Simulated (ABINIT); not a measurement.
# Electron bands of WS₂

Tungstenite (WS₂) in the trigonal space group R3m, with a = 3.158 Å and c = 18.490 Å. These bands were taken from a PBEsol calculation by ABINIT (a plane-wave cutoff of 844 eV). Dots are the computed points. Zero is the top of the valence band.

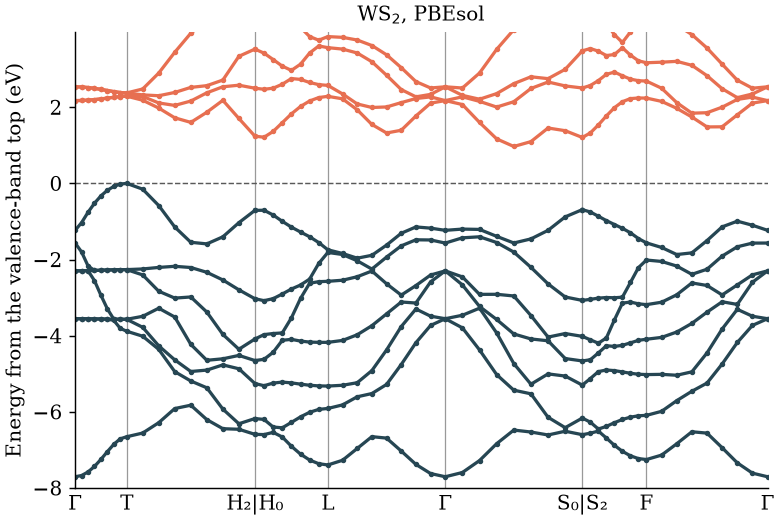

**Where on the path does the valence band peak?** At T.

**Where is the bottom of the conduction band?** Between Γ and S₀ (about 50 % of the way from Γ).

**Is the gap on this path direct, and how large is it?** Indirect, 0.97 eV; the smallest vertical gap is 1.90 eV.

Gaps from PBEsol tend to fall short of measured ones, often by a third or more. Spin–orbit coupling is left out; with W in the crystal it would split and shift some of these bands, gaps included.

Measured cost of this study's runs, whether or not they are used above (ABINIT, PBEsol, WS2, 3 atoms, cutoff 31 Ha), all on 4 MPI ranks of Arm Neoverse V2, shared host:

| run | k-mesh | wall time |
| --- | --- | --- |
| SCF | 8×8×8 | 65 s |
| bands | – | 24 s |

Each time is that of one step. Some steps read the files of earlier runs, which need not all be listed here.
